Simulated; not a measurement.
**AlHO₂ (singlet): PBE, r2SCAN, PBE0, B3LYP, wB97M-V, HSE06, B2PLYP, RKS PBE0 over vertical spin and charge gaps and displaced geometries, cc-pVDZ**

Aim: run AlHO₂ (singlet) with these functionals over vertical spin and charge gaps and displaced geometries, and hold them against the top wave-function level at the same points.

Program: an electronic-structure code, Gaussian basis. Level of theory: cc-pVDZ, all electrons in the functionals, frozen cores in the correlation of double hybrids and RPA. These are calculated values, not measurements.

Plan: PBE, r2SCAN, PBE0, B3LYP, wB97M-V, HSE06, B2PLYP, RKS PBE0, at charge 0, singlet; charge 1, doublet; displaced geometry v1; displaced geometry v2 (not every functional at every point).

13 further runs of the same task are left out: 4 that didn't finish, 9 set aside as unsound or not needed.

**1. What is computed**

The geometry is a PBE0/def2-TZVP stationary point (not a proven minimum).

4 atoms, charge 0, spin multiplicity 1.

Atoms are counted from 1 here; the program's logs count them from 0.

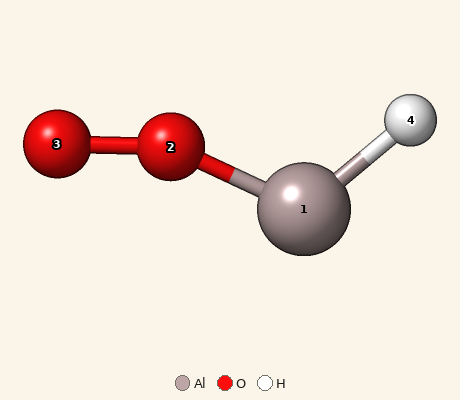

The structure; aluminium light grey, oxygen red, hydrogen white; atoms are numbered from 1 in the order of the file.

As a file:

```mol
AlHO2
  3D, bonds by distance, orders not assigned

  4  3  0  0  0  0  0  0  0  0999 V2000
    0.0000    0.1431    1.1925 Al  0  0
    0.0000   -0.2134   -0.4415 O   0  0
    0.0000    0.0425   -1.7050 O   0  0
    0.0000   -1.1173    2.1492 H   0  0
  1  2  8  0
  1  4  8  0
  2  3  8  0
M  END
```

No dispersion term is added; wB97M-V holds VV10 nonlocal correlation. B3LYP takes the VWN-RPA correlation. HSE06 is the plane-wave form.

The geometry shown and the zero of energy belong to the point charge 0, singlet. The yardstick, UCCSD(T), and other wave-function levels (R restricted, U unrestricted, valence and pair active spaces) come from earlier runs.

**2. PBE, charge 0, singlet**

in.yaml

```yaml
crystal:
  periodic: [false, false, false]
  atoms:
    - {symbol: Al, position_ang: [0.000000, 0.143052, 1.192526]}
    - {symbol: O, position_ang: [0.000000, -0.213386, -0.441523]}
    - {symbol: O, position_ang: [0.000000, 0.042530, -1.704961]}
    - {symbol: H, position_ang: [0.000000, -1.117308, 2.149210]}
basis:
  gaussian: {orbitals: cc-pVDZ}
magnetization: {spin_polarized: true, initial_magnetization: 0}
hamiltonian: {xc: {name: PBE}}
output: {orbitals: {seedname: orbitals}}
```

Run with:

```
> dft run in.yaml --threads 1 --pin off --events-out ev --progress --plain --max-ram 2393MiB
```

Standard output, cut to the lines that bear on the results:

```text
Functional definition: PBE
  name "PBE"
  cite "Perdew, Burke & Ernzerhof, Phys. Rev. Lett. 77, 3865 (1996) doi:10.1103/PhysRevLett.77.3865"
  parent pbe
[...]
581 factors; their error is unknown
[...]
mean field -10695.41925597 eV, -393.0494080413 hartree, gradient 1.7e-5 eV, S^2 0.525465; 12 other end points of the search recorded, 0 dependent functions left out
reference -10695.41929033 eV, -393.0494093040 hartree; 15, 15 occupied and 36, 36 virtual orbitals, 581 factors
Total energy: -10695.41929033 eV, -393.0494093040 hartree
```

Wall time 7.5 s (1 thread of Arm Neoverse V2, shared host).

From the report: ⟨S²⟩ of the determinant 0.525 (pure singlet: 0.00). The determinant is far from a pure spin state, so its energy mixes those of several spin states (harmless only where they are near-degenerate, as at dissociation).

**3. PBE, charge 1, doublet**

in.yaml: that of step 2 with these lines changed.

```diff
@@ -9,3 +9,4 @@
   gaussian: {orbitals: cc-pVDZ}
-magnetization: {spin_polarized: true, initial_magnetization: 0}
+total_charge: 1
+magnetization: {spin_polarized: true, initial_magnetization: 1}
 hamiltonian: {xc: {name: PBE}}
```

Same command.

Standard output, cut to the lines that bear on the results:

```text
Functional definition: PBE
  name "PBE"
  cite "Perdew, Burke & Ernzerhof, Phys. Rev. Lett. 77, 3865 (1996) doi:10.1103/PhysRevLett.77.3865"
  parent pbe
[...]
581 factors; their error is unknown
[...]
mean field -10687.27414777 eV, -392.7500808360 hartree, gradient 1.4e-5 eV, S^2 0.843562; 7 other end points of the search recorded, 0 dependent functions left out
reference -10687.27418203 eV, -392.7500820948 hartree; 15, 14 occupied and 36, 37 virtual orbitals, 581 factors
Total energy: -10687.27418203 eV, -392.7500820948 hartree
```

Wall time 4.8 s (1 thread of Arm Neoverse V2, shared host).

From the report: ⟨S²⟩ of the determinant 0.844 (pure doublet: 0.75).

From charge 0, singlet: +785.9 kJ/mol.

**4. PBE, displaced geometry v1**

in.yaml

```yaml
crystal:
  periodic: [false, false, false]
  atoms:
    - {symbol: Al, position_ang: [-0.011413, 0.136175, 1.210243]}
    - {symbol: O, position_ang: [-0.012246, -0.236406, -0.434959]}
    - {symbol: O, position_ang: [0.035718, 0.078820, -1.741010]}
    - {symbol: H, position_ang: [-0.067059, -1.143832, 2.142963]}
basis:
  gaussian: {orbitals: cc-pVDZ}
magnetization: {spin_polarized: true, initial_magnetization: 0}
hamiltonian: {xc: {name: PBE}}
output: {orbitals: {seedname: orbitals}}
```

The command is unchanged.

Standard output, cut to the lines that bear on the results:

```text
Functional definition: PBE
  name "PBE"
  cite "Perdew, Burke & Ernzerhof, Phys. Rev. Lett. 77, 3865 (1996) doi:10.1103/PhysRevLett.77.3865"
  parent pbe
[...]
581 factors; their error is unknown
[...]
mean field -10695.42916160 eV, -393.0497720667 hartree, gradient 1.3e-5 eV, S^2 0.553923; 9 other end points of the search recorded, 0 dependent functions left out
reference -10695.42919573 eV, -393.0497733208 hartree; 15, 15 occupied and 36, 36 virtual orbitals, 581 factors
Total energy: -10695.42919573 eV, -393.0497733208 hartree
```

It took 4.6 s on 1 thread of Arm Neoverse V2, shared host.

From the report: ⟨S²⟩ of the determinant 0.554 (pure singlet: 0.00). The determinant is far from a pure spin state, so its energy mixes those of several spin states (harmless only where they are near-degenerate, as at dissociation).

From charge 0, singlet: -1.0 kJ/mol.

**5. PBE, displaced geometry v2**

in.yaml

```yaml
crystal:
  periodic: [false, false, false]
  atoms:
    - {symbol: Al, position_ang: [0.067598, 0.148566, 1.188160]}
    - {symbol: O, position_ang: [-0.097276, -0.199498, -0.434295]}
    - {symbol: O, position_ang: [-0.020656, 0.023994, -1.705914]}
    - {symbol: H, position_ang: [0.062453, -1.191114, 2.166472]}
basis:
  gaussian: {orbitals: cc-pVDZ}
magnetization: {spin_polarized: true, initial_magnetization: 0}
hamiltonian: {xc: {name: PBE}}
output: {orbitals: {seedname: orbitals}}
```

Launched as before.

Standard output, cut to the lines that bear on the results:

```text
Functional definition: PBE
  name "PBE"
  cite "Perdew, Burke & Ernzerhof, Phys. Rev. Lett. 77, 3865 (1996) doi:10.1103/PhysRevLett.77.3865"
  parent pbe
[...]
581 factors; their error is unknown
[...]
mean field -10695.39465780 eV, -393.0485040753 hartree, gradient 9.7e-6 eV, S^2 0.537266; 11 other end points of the search recorded, 0 dependent functions left out
reference -10695.39469201 eV, -393.0485053324 hartree; 15, 15 occupied and 36, 36 virtual orbitals, 581 factors
Total energy: -10695.39469201 eV, -393.0485053324 hartree
```

It took 5 s on 1 thread of Arm Neoverse V2, shared host.

From the report: ⟨S²⟩ of the determinant 0.537 (pure singlet: 0.00). The determinant is far from a pure spin state, so its energy mixes those of several spin states (harmless only where they are near-degenerate, as at dissociation).

From charge 0, singlet: +2.4 kJ/mol.

**6. r2SCAN, charge 0, singlet**

in.yaml

```yaml
crystal:
  periodic: [false, false, false]
  atoms:
    - {symbol: Al, position_ang: [0.000000, 0.143052, 1.192526]}
    - {symbol: O, position_ang: [0.000000, -0.213386, -0.441523]}
    - {symbol: O, position_ang: [0.000000, 0.042530, -1.704961]}
    - {symbol: H, position_ang: [0.000000, -1.117308, 2.149210]}
basis:
  gaussian: {orbitals: cc-pVDZ}
magnetization: {spin_polarized: true, initial_magnetization: 0}
hamiltonian: {xc: {name: r2SCAN}}
```

Same command.

Standard output, cut to the lines that bear on the results:

```text
Functional definition: r2SCAN
  name "r2SCAN"
  cite "Furness, Kaplan, Ning, Perdew & Sun, J. Phys. Chem. Lett. 11, 8208 (2020) doi:10.1021/acs.jpclett.0c02405"
  cite "Furness, Kaplan, Ning, Perdew & Sun, J. Phys. Chem. Lett. 11, 9248 (2020) doi:10.1021/acs.jpclett.0c03077"
  parent r2scan
[...]
581 factors; their error is unknown
[...]
mean field -10700.46130068 eV, -393.2346997667 hartree, gradient 1.1e-5 eV, S^2 0.749519; 9 other end points of the search recorded, 0 dependent functions left out
reference -10700.46131437 eV, -393.2347002701 hartree; 15, 15 occupied and 36, 36 virtual orbitals, 581 factors
Total energy: -10700.46131437 eV, -393.2347002701 hartree
```

Run time: 15 s. Hardware: 1 thread of Arm Neoverse V2, shared host.

From the report: ⟨S²⟩ of the determinant 0.750 (pure singlet: 0.00). The determinant is far from a pure spin state, so its energy mixes those of several spin states (harmless only where they are near-degenerate, as at dissociation).

**7. r2SCAN, charge 1, doublet**

in.yaml: that of step 6 with these lines changed.

```diff
@@ -9,3 +9,4 @@
   gaussian: {orbitals: cc-pVDZ}
-magnetization: {spin_polarized: true, initial_magnetization: 0}
+total_charge: 1
+magnetization: {spin_polarized: true, initial_magnetization: 1}
 hamiltonian: {xc: {name: r2SCAN}}
```

The command is unchanged.

Standard output, cut to the lines that bear on the results:

```text
Functional definition: r2SCAN
  name "r2SCAN"
  cite "Furness, Kaplan, Ning, Perdew & Sun, J. Phys. Chem. Lett. 11, 8208 (2020) doi:10.1021/acs.jpclett.0c02405"
  cite "Furness, Kaplan, Ning, Perdew & Sun, J. Phys. Chem. Lett. 11, 9248 (2020) doi:10.1021/acs.jpclett.0c03077"
  parent r2scan
[...]
581 factors; their error is unknown
[...]
mean field -10692.23204097 eV, -392.9322800505 hartree, gradient 8.9e-6 eV, S^2 0.944937; 7 other end points of the search recorded, 0 dependent functions left out
reference -10692.23205425 eV, -392.9322805386 hartree; 15, 14 occupied and 36, 37 virtual orbitals, 581 factors
Total energy: -10692.23205425 eV, -392.9322805386 hartree
```

Wall time 12 s (1 thread of Arm Neoverse V2, shared host).

From the report: ⟨S²⟩ of the determinant 0.945 (pure doublet: 0.75).

From charge 0, singlet: +794.0 kJ/mol.

**8. r2SCAN, displaced geometry v1**

in.yaml

```yaml
crystal:
  periodic: [false, false, false]
  atoms:
    - {symbol: Al, position_ang: [-0.011413, 0.136175, 1.210243]}
    - {symbol: O, position_ang: [-0.012246, -0.236406, -0.434959]}
    - {symbol: O, position_ang: [0.035718, 0.078820, -1.741010]}
    - {symbol: H, position_ang: [-0.067059, -1.143832, 2.142963]}
basis:
  gaussian: {orbitals: cc-pVDZ}
magnetization: {spin_polarized: true, initial_magnetization: 0}
hamiltonian: {xc: {name: r2SCAN}}
output: {forces: true}
```

The command is unchanged.

Standard output:

```text
Functional definition: r2SCAN
  name "r2SCAN"
  cite "Furness, Kaplan, Ning, Perdew & Sun, J. Phys. Chem. Lett. 11, 8208 (2020) doi:10.1021/acs.jpclett.0c02405"
  cite "Furness, Kaplan, Ning, Perdew & Sun, J. Phys. Chem. Lett. 11, 9248 (2020) doi:10.1021/acs.jpclett.0c03077"
  parent r2scan
  parameter k0 = 0.174
  parameter k1 = 0.065
  parameter a1 = 4.9479
  exchange = r2scan_x(k0 = k0, k1 = k1, a1 = a1)
  correlation = r2scan_c
581 factors; their error is unknown
mean field evaluation 1: about -10689.2293 eV, gradient 4.1e1 eV
mean field evaluation 2: about -10484.9928 eV, gradient 1.8e2 eV
mean field evaluation 4: about -10699.8615 eV, gradient 7.0e0 eV
mean field evaluation 8: about -10699.8613 eV, gradient 7.0e0 eV
mean field evaluation 16: about -10700.1998 eV, gradient 1.1e0 eV
mean field evaluation 32: about -10700.3047 eV, gradient 1.8e0 eV
mean field evaluation 64: about -10700.1997 eV, gradient 4.2e0 eV
mean field -10700.46097592 eV, -393.2346878323 hartree, gradient 1.2e-5 eV, S^2 0.759287; 8 other end points of the search recorded, 0 dependent functions left out
the calculation of the forces begins
reference -10700.46098958 eV, -393.2346883342 hartree; 15, 15 occupied and 36, 36 virtual orbitals, 581 factors
Total energy: -10700.46098958 eV, -393.2346883342 hartree
Atom 0 at    -0.011413     0.136175     1.210243 Å, force     0.009271     0.561256     1.354711 eV/Å
Atom 1 at    -0.012246    -0.236406    -0.434959 Å, force     0.065920    -0.046592    -2.903754 eV/Å
Atom 2 at     0.035718     0.078820    -1.741010 Å, force    -0.063109    -0.332281     1.462467 eV/Å
Atom 3 at    -0.067059    -1.143832     2.142963 Å, force    -0.012083    -0.182383     0.086576 eV/Å
Dipole moment:     0.001216     0.166317     0.550967 e Å
```

It took 10 s on 1 thread of Arm Neoverse V2, shared host.

From the report: ⟨S²⟩ of the determinant 0.759 (pure singlet: 0.00). The determinant is far from a pure spin state, so its energy mixes those of several spin states (harmless only where they are near-degenerate, as at dissociation).

From charge 0, singlet: 0.0 kJ/mol.

**9. r2SCAN, displaced geometry v2**

in.yaml

```yaml
crystal:
  periodic: [false, false, false]
  atoms:
    - {symbol: Al, position_ang: [0.067598, 0.148566, 1.188160]}
    - {symbol: O, position_ang: [-0.097276, -0.199498, -0.434295]}
    - {symbol: O, position_ang: [-0.020656, 0.023994, -1.705914]}
    - {symbol: H, position_ang: [0.062453, -1.191114, 2.166472]}
basis:
  gaussian: {orbitals: cc-pVDZ}
magnetization: {spin_polarized: true, initial_magnetization: 0}
hamiltonian: {xc: {name: r2SCAN}}
output: {forces: true}
```

Same command.

Standard output:

```text
Functional definition: r2SCAN
  name "r2SCAN"
  cite "Furness, Kaplan, Ning, Perdew & Sun, J. Phys. Chem. Lett. 11, 8208 (2020) doi:10.1021/acs.jpclett.0c02405"
  cite "Furness, Kaplan, Ning, Perdew & Sun, J. Phys. Chem. Lett. 11, 9248 (2020) doi:10.1021/acs.jpclett.0c03077"
  parent r2scan
  parameter k0 = 0.174
  parameter k1 = 0.065
  parameter a1 = 4.9479
  exchange = r2scan_x(k0 = k0, k1 = k1, a1 = a1)
  correlation = r2scan_c
581 factors; their error is unknown
mean field evaluation 1: about -10688.8995 eV, gradient 4.2e1 eV
mean field evaluation 2: about -10484.2844 eV, gradient 1.8e2 eV
mean field evaluation 4: about -10699.9128 eV, gradient 4.4e0 eV
mean field evaluation 8: about -10699.9127 eV, gradient 4.4e0 eV
mean field evaluation 16: about -10700.0725 eV, gradient 1.4e-5 eV
mean field evaluation 32: about -10700.4291 eV, gradient 3.6e-5 eV
mean field evaluation 64: about -10700.4291 eV, gradient 1.9e-5 eV
mean field -10700.42905051 eV, -393.2335145949 hartree, gradient 9.9e-6 eV, S^2 0.758502; 8 other end points of the search recorded, 0 dependent functions left out
the calculation of the forces begins
reference -10700.42906412 eV, -393.2335150950 hartree; 15, 15 occupied and 36, 36 virtual orbitals, 581 factors
Total energy: -10700.42906412 eV, -393.2335150950 hartree
Atom 0 at     0.067598     0.148566     1.188160 Å, force     0.188559     0.008182     2.462562 eV/Å
Atom 1 at    -0.097276    -0.199498    -0.434295 Å, force    -0.079507    -0.580056    -1.577804 eV/Å
Atom 2 at    -0.020656     0.023994    -1.705914 Å, force    -0.072802     0.088887    -0.475749 eV/Å
Atom 3 at     0.062453    -1.191114     2.166472 Å, force    -0.036249     0.482987    -0.409009 eV/Å
Dipole moment:     0.049648     0.165739     0.488386 e Å
```

Wall time 11 s (1 thread of Arm Neoverse V2, shared host).

From the report: ⟨S²⟩ of the determinant 0.759 (pure singlet: 0.00). The determinant is far from a pure spin state, so its energy mixes those of several spin states (harmless only where they are near-degenerate, as at dissociation).

From charge 0, singlet: +3.1 kJ/mol.

**10. PBE0, charge 0, singlet**

in.yaml

```yaml
crystal:
  periodic: [false, false, false]
  atoms:
    - {symbol: Al, position_ang: [0.000000, 0.143052, 1.192526]}
    - {symbol: O, position_ang: [0.000000, -0.213386, -0.441523]}
    - {symbol: O, position_ang: [0.000000, 0.042530, -1.704961]}
    - {symbol: H, position_ang: [0.000000, -1.117308, 2.149210]}
basis:
  gaussian: {orbitals: cc-pVDZ}
magnetization: {spin_polarized: true, initial_magnetization: 0}
hamiltonian: {xc: {name: PBE0}}
output: {orbitals: {seedname: orbitals}}
```

Same command.

Standard output, cut to the lines that bear on the results:

```text
Functional definition: PBE0
  name "PBE0"
  cite "Adamo & Barone, J. Chem. Phys. 110, 6158 (1999) doi:10.1063/1.478522"
  cite "Perdew, Burke & Ernzerhof, Phys. Rev. Lett. 77, 3865 (1996) doi:10.1103/PhysRevLett.77.3865"
  parent pbe
[...]
484 factors; integrals over basis functions are off by at most 1.1e-3 eV
[...]
mean field -10695.58701747 eV, -393.0555731629 hartree, gradient 1.0e-5 eV, S^2 0.831059; 5 other end points of the search recorded, 0 dependent functions left out
reference -10695.58704378 eV, -393.0555741296 hartree; 15, 15 occupied and 36, 36 virtual orbitals, 484 factors
Total energy: -10695.58704378 eV, -393.0555741296 hartree
```

Run time: 6 s. Hardware: 1 thread of Arm Neoverse V2, shared host.

From the report: ⟨S²⟩ of the determinant 0.831 (pure singlet: 0.00). The determinant is far from a pure spin state, so its energy mixes those of several spin states (harmless only where they are near-degenerate, as at dissociation).

**11. PBE0, charge 1, doublet**

in.yaml: that of step 10 with these lines changed.

```diff
@@ -9,3 +9,4 @@
   gaussian: {orbitals: cc-pVDZ}
-magnetization: {spin_polarized: true, initial_magnetization: 0}
+total_charge: 1
+magnetization: {spin_polarized: true, initial_magnetization: 1}
 hamiltonian: {xc: {name: PBE0}}
```

Launched as before.

Standard output, cut to the lines that bear on the results:

```text
Functional definition: PBE0
  name "PBE0"
  cite "Adamo & Barone, J. Chem. Phys. 110, 6158 (1999) doi:10.1063/1.478522"
  cite "Perdew, Burke & Ernzerhof, Phys. Rev. Lett. 77, 3865 (1996) doi:10.1103/PhysRevLett.77.3865"
  parent pbe
[...]
484 factors; integrals over basis functions are off by at most 1.1e-3 eV
[...]
mean field -10687.30247197 eV, -392.7511217312 hartree, gradient 1.9e-5 eV, S^2 0.864731; 5 other end points of the search recorded, 0 dependent functions left out
reference -10687.30249779 eV, -392.7511226799 hartree; 15, 14 occupied and 36, 37 virtual orbitals, 484 factors
Total energy: -10687.30249779 eV, -392.7511226799 hartree
```

It took 4.9 s on 1 thread of Arm Neoverse V2, shared host.

From the report: ⟨S²⟩ of the determinant 0.865 (pure doublet: 0.75).

From charge 0, singlet: +799.3 kJ/mol.

**12. PBE0, displaced geometry v1**

in.yaml

```yaml
crystal:
  periodic: [false, false, false]
  atoms:
    - {symbol: Al, position_ang: [-0.011413, 0.136175, 1.210243]}
    - {symbol: O, position_ang: [-0.012246, -0.236406, -0.434959]}
    - {symbol: O, position_ang: [0.035718, 0.078820, -1.741010]}
    - {symbol: H, position_ang: [-0.067059, -1.143832, 2.142963]}
basis:
  gaussian: {orbitals: cc-pVDZ}
magnetization: {spin_polarized: true, initial_magnetization: 0}
hamiltonian: {xc: {name: PBE0}}
output: {forces: true, orbitals: {seedname: orbitals}}
```

The command is unchanged.

Standard output:

```text
Functional definition: PBE0
  name "PBE0"
  cite "Adamo & Barone, J. Chem. Phys. 110, 6158 (1999) doi:10.1063/1.478522"
  cite "Perdew, Burke & Ernzerhof, Phys. Rev. Lett. 77, 3865 (1996) doi:10.1103/PhysRevLett.77.3865"
  parent pbe
  parameter a = 0.25
  parameter kappa = 0.804
  parameter beta = 0.06672455060314922
  exchange = (1 - a)*pbe_x(kappa = kappa, mu = beta*pi^2/3) + a*exact_x
  correlation = pbe_c(beta = beta)
485 factors; integrals over basis functions are off by at most 1.2e-3 eV
mean field evaluation 1: about -10685.4367 eV, gradient 3.8e1 eV
mean field evaluation 2: about -10532.3918 eV, gradient 1.5e2 eV
mean field evaluation 4: about -10690.7230 eV, gradient 3.1e1 eV
mean field evaluation 8: about -10694.8449 eV, gradient 6.2e-2 eV
mean field evaluation 16: about -10694.9261 eV, gradient 8.4e-4 eV
mean field evaluation 32: about -10695.5560 eV, gradient 1.3e-5 eV
mean field evaluation 64: about -10695.5560 eV, gradient 1.4e-3 eV
mean field -10695.55602405 eV, -393.0544341756 hartree, gradient 5.0e-6 eV, S^2 0.841816; 6 other end points of the search recorded, 0 dependent functions left out
the calculation of the forces begins
reference -10695.55605018 eV, -393.0544351357 hartree; 15, 15 occupied and 36, 36 virtual orbitals, 485 factors
Total energy: -10695.55605018 eV, -393.0544351357 hartree
Atom 0 at    -0.011413     0.136175     1.210243 Å, force     0.016641     0.710104     1.400185 eV/Å
Atom 1 at    -0.012246    -0.236406    -0.434959 Å, force     0.077187    -0.018055    -3.623436 eV/Å
Atom 2 at     0.035718     0.078820    -1.741010 Å, force    -0.080500    -0.443753     2.129383 eV/Å
Atom 3 at    -0.067059    -1.143832     2.142963 Å, force    -0.013328    -0.248296     0.093868 eV/Å
Dipole moment:     0.001350     0.148903     0.517298 e Å
```

Wall time 6 s (1 thread of Arm Neoverse V2, shared host).

From the report: ⟨S²⟩ of the determinant 0.842 (pure singlet: 0.00). The determinant is far from a pure spin state, so its energy mixes those of several spin states (harmless only where they are near-degenerate, as at dissociation).

From charge 0, singlet: +3.0 kJ/mol.

(Continued in part 2 of 3.)
